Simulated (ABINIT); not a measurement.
# Band structure of AlGaN₂

AlGaN₂, tetragonal, space group P4̄m2 (No. 115), a = 3.141 Å and c = 4.424 Å. These bands were taken from an LDA calculation by ABINIT (a plane-wave cutoff of 1225 eV). Dots are the computed points. Zero is the top of the valence band.

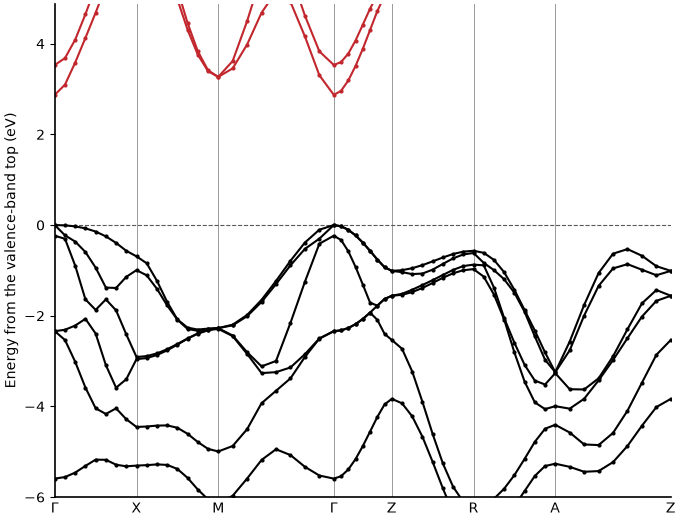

Both band edges lie at Γ on this path. The gap is 2.87 eV and direct on this path, to within 0.01 eV. Gaps from LDA tend to fall short of measured ones, often by a third or more. The structure is taken as given: this run doesn't tell whether it is the form that the compound takes at room conditions.

Measured cost of this study's runs, whether or not they are used above (ABINIT, LDA, AlGaN2, 4 atoms, cutoff 45 Ha), all on 4 MPI ranks of Arm Neoverse V1, shared host:

| run | k-mesh | wall time |
| --- | --- | --- |
| SCF | 6×6×6 | 44 s |
| bands | – | 46 s |

Each time is that of one step. Some steps read the files of earlier runs, which need not all be listed here.
